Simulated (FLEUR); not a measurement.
## GdS: one coupling from two orders, and a test

Can a spin model with one coupling foretell the energy of a further order of GdS?

Method: PBE with U = 6 eV on Gd f; all-electron FLAPW, Dirac cores, scalar-relativistic bands, in FLEUR MaX-R8.1.

## (1) The structure

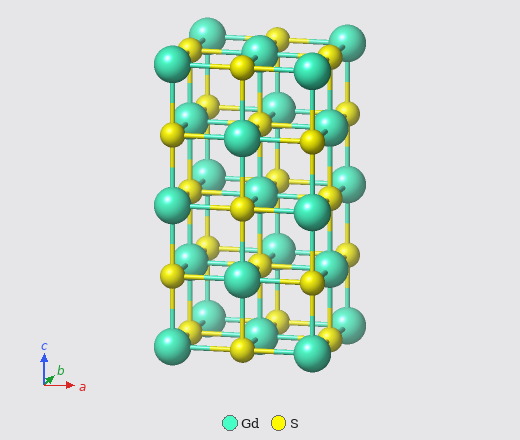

Start, viewed slightly off an axis; gadolinium teal, sulfur yellow. 1×1×2 cells are drawn. This picture shows the conventional cell, with its axes. Some periodic images of atoms are drawn too.

Coordinates:

```cif
data_structure
_symmetry_space_group_name_H-M 'Fm-3m'
_symmetry_Int_Tables_number 225
_cell_length_a 5.5912
_cell_length_b 5.5912
_cell_length_c 5.5912
_cell_angle_alpha 90.000
_cell_angle_beta 90.000
_cell_angle_gamma 90.000
_cell_volume 174.79
loop_
_atom_site_label
_atom_site_type_symbol
_atom_site_symmetry_multiplicity
_atom_site_Wyckoff_symbol
_atom_site_fract_x
_atom_site_fract_y
_atom_site_fract_z
_atom_site_occupancy
Gd1 Gd 4 a 0.00000 0.00000 0.00000 1
S1 S 4 b 0.50000 0.00000 0.00000 1
```

The cell comes from a database of computed structures and need not be the stable phase.

## (2) The parallel order

All energies count from this run. The U counters the self-interaction that shrinks the moments of a localised shell.

The file n_mmp_mat seeds the f occupations with whole cubic orbitals by Hund's first rule, so that the U acts from the first pass. inpgen writes inp.xml from crystal.txt; cutoffs, mixing, functional, smearing and local orbitals are then set in the file. The k list default-1 (kpts.xml, not shown) is a Γ-centred 8×8×8 mesh; where the ranks do not divide the number of points, some are split in two of half the weight.

Contents of inp.xml:

```
<?xml version="1.0" encoding="UTF-8" standalone="no"?>
<fleurInput fleurInputVersion="0.39">
   <comment>
      GdS
   </comment>
   <calculationSetup>
      <cutoffs Kmax="3.69" Gmax="11.1" GmaxXC="11.1" numbands="0"/>
      <scfLoop itmax="120" minDistance="0.0001" maxIterBroyd="15" imix="Anderson" alpha="0.05" precondParam="0.0" spinf="2.0" sdNocoIR="T"/>
      <coreElectrons ctail="T" frcor="F" kcrel="0" coretail_lmax="0"/>
      <xcFunctional name="pbe" relativisticCorrections="F"/>
      <magnetism jspins="2"/>
      <soc l_soc="F" theta="0.0" phi="0.0" spav="F"/>
      <expertModes spex="0" secvar="F"/>
      <geometryOptimization l_f="F" forcealpha="1.0" forcemix="BFGS" epsdisp="0.00001" epsforce="0.00001"/>
      <ldaU l_linMix="F" mixParam="0.05" spinf="1.0"/>
   </calculationSetup>
   <cell>
      <bzIntegration valenceElectrons="24.0" mode="hist" fermiSmearingEnergy="0.00183747">
         <kPointListSelection listName="default-1"/>
         <xi:include xmlns:xi="http://www.w3.org/2001/XInclude" href="kpts.xml"> </xi:include>
      </bzIntegration>
      <xi:include xmlns:xi="http://www.w3.org/2001/XInclude" href="sym.xml"> </xi:include>
      <bulkLattice scale="1.0">
         <bravaisMatrix>
            <row-1>    0.0000000000000000     5.2829153233779733     5.2829153233779733</row-1>
            <row-2>    5.2829153233779733     0.0000000000000000     5.2829153233779733</row-2>
            <row-3>    5.2829153233779733     5.2829153233779733     0.0000000000000000</row-3>
         </bravaisMatrix>
      </bulkLattice>
   </cell>
   <atomSpecies>
      <species name="Gadolinium7.000" element="Gd" atomicNumber="64">
         <mtSphere radius="2.8" gridPoints="925" logIncrement="0.014"/>
         <atomicCutoffs lmax="10" lnonsphr="8"/>
         <electronConfig flipSpins="F">
            <coreConfig>(1s1/2) (2s1/2) (2p1/2) (2p3/2) (3s1/2) (3p1/2) (3p3/2) (4s1/2) (3d3/2) (3d5/2) (4p1/2) (4p3/2) (4d3/2) (4d5/2)</coreConfig>
            <valenceConfig>(5s1/2) (5p1/2) (5p3/2) (6s1/2) (4f5/2) (4f7/2) (5d3/2) (5d5/2)</valenceConfig>
            <stateOccupation state="(4f5/2)" spinUp="2.5" spinDown="0.5"/>
            <stateOccupation state="(4f7/2)" spinUp="4.0" spinDown="0.0"/>
            <stateOccupation state="(5d3/2)" spinUp="0.4" spinDown="0.0"/>
            <stateOccupation state="(5d5/2)" spinUp="0.6" spinDown="0.0"/>
         </electronConfig>
         <energyParameters s="6" p="6" d="5" f="4"/>
         <ldaU l="3" U="6.0" J="0.0" l_amf="F"/>
         <lo type="SCLO" l="0" n="5" eDeriv="0"/>
         <lo type="SCLO" l="1" n="5" eDeriv="0"/>
      </species>
      <species name="Sulfur (S)" element="S" atomicNumber="16">
         <mtSphere radius="2.03" gridPoints="671" logIncrement="0.017"/>
         <atomicCutoffs lmax="8" lnonsphr="6"/>
         <electronConfig flipSpins="F">
            <coreConfig>(1s1/2) (2s1/2) (2p1/2) (2p3/2)</coreConfig>
            <valenceConfig>(3s1/2) (3p1/2) (3p3/2)</valenceConfig>
            <stateOccupation state="(3p1/2)" spinUp="0.666667" spinDown="0.666667"/>
            <stateOccupation state="(3p3/2)" spinUp="1.333333" spinDown="1.333333"/>
         </electronConfig>
         <energyParameters s="3" p="3" d="3" f="4"/>
      </species>
   </atomSpecies>
   <atomGroups>
      <atomGroup species="Gadolinium7.000">
         <relPos label="                   1">.0000000000 .0000000000 .0000000000</relPos>
         <force calculate="T" relaxXYZ="TTT"/>
      </atomGroup>
      <atomGroup species="Sulfur (S)">
         <relPos label="                   2">1.000/2.000 1.000/2.000 1.000/2.000</relPos>
         <force calculate="T" relaxXYZ="TTT"/>
      </atomGroup>
   </atomGroups>
   <output dos="F" band="F" slice="F">
      <bandDOS minEnergy="-.5*Htr" maxEnergy="0.5*Htr" sigma="0.015" storeEVData="T"/>
      <plotting iplot="0" polar="F">
         <plot TwoD="T" vec1="  1.0  0.0  0.0" vec2="  0.0  1.0  0.0" vec3="  0.0  0.0  1.0" zero="  0.0  0.0  0.0" file="plot"/>
      </plotting>
      <moessbauerParams electricFieldGradient="F" isomerShift="F" coreHyperfine="F" valenceHyperfine="F"/>
   </output>
</fleurInput>
```

Contents of crystal.txt:

```
GdS
&input film=F cartesian=F /
0.00000000000  2.79559839630  2.79559839630
2.79559839630  0.00000000000  2.79559839630
2.79559839630  2.79559839630  0.00000000000
1.8897261246
1.0 1.0 1.0

2
64 0.00000000000  0.00000000000  0.00000000000 : 7.000
16 0.50000000000  0.50000000000  0.50000000000

&kpt div1=8 div2=8 div3=8 gamma=T /
```

On the command line:

```bash
$ OMP_NUM_THREADS=1 inpgen -f crystal.txt > inpgen.log  # inp.xml is then edited as shown
$ OMP_NUM_THREADS=1 mpirun -n 4 fleur_MPI > fleur.log
```

The log of the run:

```text
Welcome to FLEUR        (www.flapw.de)
      MaX-Release 8.1          (www.max-centre.eu)

 ========== k-point set info ==========
 Selected k-point list: default-1
 k-point list type: mesh
 0 x 0 x 0
 Number of k points: 32

 [... set-up left out ...]
 Iteration:     1   Distance:      23.79590324 me/bohr^3
 Iteration:     2   Distance:      22.75353328 me/bohr^3
 Iteration:     3   Distance:       7.28474513 me/bohr^3
 Iteration:     4   Distance:       3.60537389 me/bohr^3
 Iteration:     5   Distance:       1.34514708 me/bohr^3
[...]
[... left out ...]
            <freeEnergy value="-11679.8967640551"/>
            <extrapolationTo0K value="-11679.8966142947"/>
         </totalEnergy>
         [... left out ...]
         <ldaUDensityMatrixConvergence>
            <distance spin="1" distance="0.000000"/>
            <distance spin="2" distance="0.000001"/>
         </ldaUDensityMatrixConvergence>
         <densityConvergence units="me/bohr^3">
            <chargeDensity spin="1" distance="0.0000401024"/>
            <chargeDensity spin="2" distance="0.0000394472"/>
            <overallChargeDensity distance="0.0000532432"/>
            <spinDensity distance="0.0000591078"/>
         </densityConvergence>
      </iteration>
```

The job ended after 14 s (4 MPI ranks of Intel Xeon Platinum 8488C (Sapphire Rapids), shared host; peak memory 0.26 GiB).

Spin moment in the muffin-tin sphere by atom:

| atom | spin moment in the muffin-tin sphere (μB) |
| --- | --- |
| Gd1 | 7.14 |
| S2 | -0.03 |

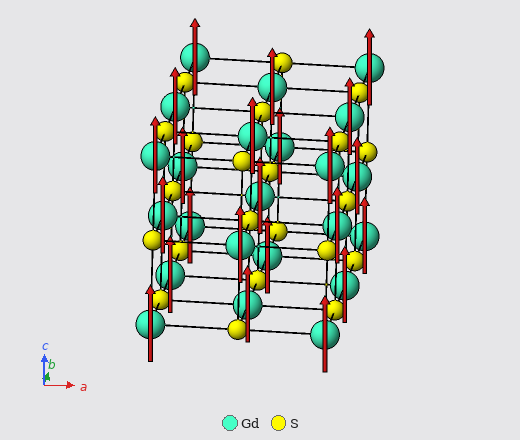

Spin moment in the muffin-tin sphere as arrows, the longest 7.14 μB. Up and down stand for the sign. Arrows give size and sign along the axis of quantisation, drawn up and down the page. 1×2×1 conventional cells are drawn. Some periodic images of atoms are drawn too.

This step gave:

- free energy: -317826.1822 eV
- program's band gap on this mesh (in a metal only a level spacing): 0 eV
- magnetization: 7.249 μB
- final state: ferromagnetic

After 15 cycles the largest moment stands at 7.14 μB.

## (3) The orders used for the fit

The other orders were run with the same settings, on meshes that hold the same points. Free energies are divided by the number of Gd atoms; q is in fractions of the reciprocal vectors of the first run's cell.

| order | atoms | mesh | free energy (eV) | eV per Gd | largest moment (μB) |
| --- | --- | --- | --- | --- | --- |
| F + | 2 | 8×8×8 | -317826.1822 | -317826.1822 | 7.14 |
| AF q=(0,0,1/2) +- | 4 | 8×8×4 | -635652.3984 | -317826.1992 | 7.16 |

## (4) Counting neighbours

With E = −Σ J e_i·e_j over ordered pairs of unit vectors, turning a neighbour from parallel to opposed costs 2J a Gd atom. So an order lies 2 Σ n J over the parallel one, n being the opposed neighbours in each shell.

| shell | distance (Å) | neighbours | opposed in AF q=(0,0,1/2) +- | opposed in AF q=(0,1/2,1/2) +- |
| --- | --- | --- | --- | --- |
| J1 | 3.95 | 12 | 6 | 8 |
| J2 | 5.59 | 6 | 6 | 0 |

Only J1 is kept.

## (5) Solving

```
2 × 6 × J1 = -17.0 meV    (AF q=(0,0,1/2) +-)
J1 = -1.42 meV
```

## (6) The test

The couplings now give the orders that were left out:

```
2 × 8 × (-1.42) = -22.7 meV    (AF q=(0,1/2,1/2) +-)
```

The runs themselves:

| order | atoms | mesh | free energy (eV) | eV per Gd | largest moment (μB) | over the parallel order (meV) | foretold (meV) |
| --- | --- | --- | --- | --- | --- | --- | --- |
| AF q=(0,1/2,1/2) +- | 4 | 8×4×8 | -635652.3635 | -317826.1817 | 7.11 | +0.4 | -22.7 |

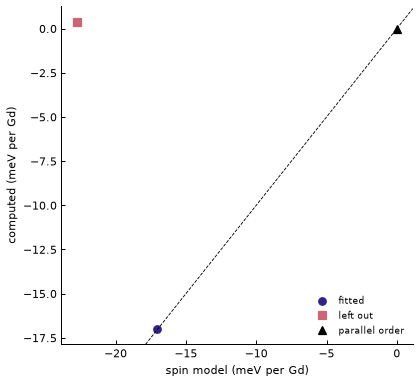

Computed energies of the orders against the model; the dashed line marks agreement.

## (7) One more shell

One try is to add the next shell, though changing moments can also cause the miss. Both differences then fix both couplings, and no order is left for a test.

```
2 × 6 × J1 + 2 × 6 × J2 = -17.0 meV    (AF q=(0,0,1/2) +-)
2 × 8 × J1 = +0.4 meV    (AF q=(0,1/2,1/2) +-)
J1 = +0.02 meV
J2 = -1.44 meV
```

## (8) Mean-field temperature

```
gain of AF q=(0,0,1/2) +- over disorder = (12 − 2 × 6) × (+0.02) + (6 − 2 × 6) × (-1.44) = 8.6 meV
T = 2 × 8.6 / (3 × 0.08617) = 67 K
```

## (9) Results

| Quantity | Value |
| --- | --- |
| effective coupling of the reversed pairs, counted on J1 (Gd–Gd at 3.95 Å) | -1.42 meV |
| largest miss on the orders left out | 23 meV |
| J1 with two shells | 0.02 meV |
| J2 with two shells | -1.44 meV |
| mean-field ordering temperature | 67 K |

**Reading.** The model misses the order left out by 23 meV, 136 % of the largest distance from the parallel order, so it fails: these couplings alone don't describe the crystal. With the next shell added the couplings are J1 = +0.02 and J2 = -1.44 meV, untested. The largest moments of the orders differ by 0.70 % of the greatest. One difference fixes one number: it sums all reversed shells and need not be the coupling of the nearest one, even in sign. Mean field overstates the temperature of the model, and classical spins understate it for small quantum spins, by up to the factor (S+1)/S. The f shell is half filled, so the spin-only picture is fair.

[Logs and program files are shortened in this print: banners, set-up blocks, solver, clock and traceback lines can be left out without a mark of their own.]

[Logs are printed without paths, hosts, clocks, repeated set-up lines and the standing remarks that a program may print on its own settings, such as how far it seeks lower states.]

[Hosts, paths, dates, database ids (printed as entryN), source tags and the programs' standing remarks are cut or masked in the printed files.]

[Where a cell is said to come from a database of computed structures, the database is the Materials Project.]
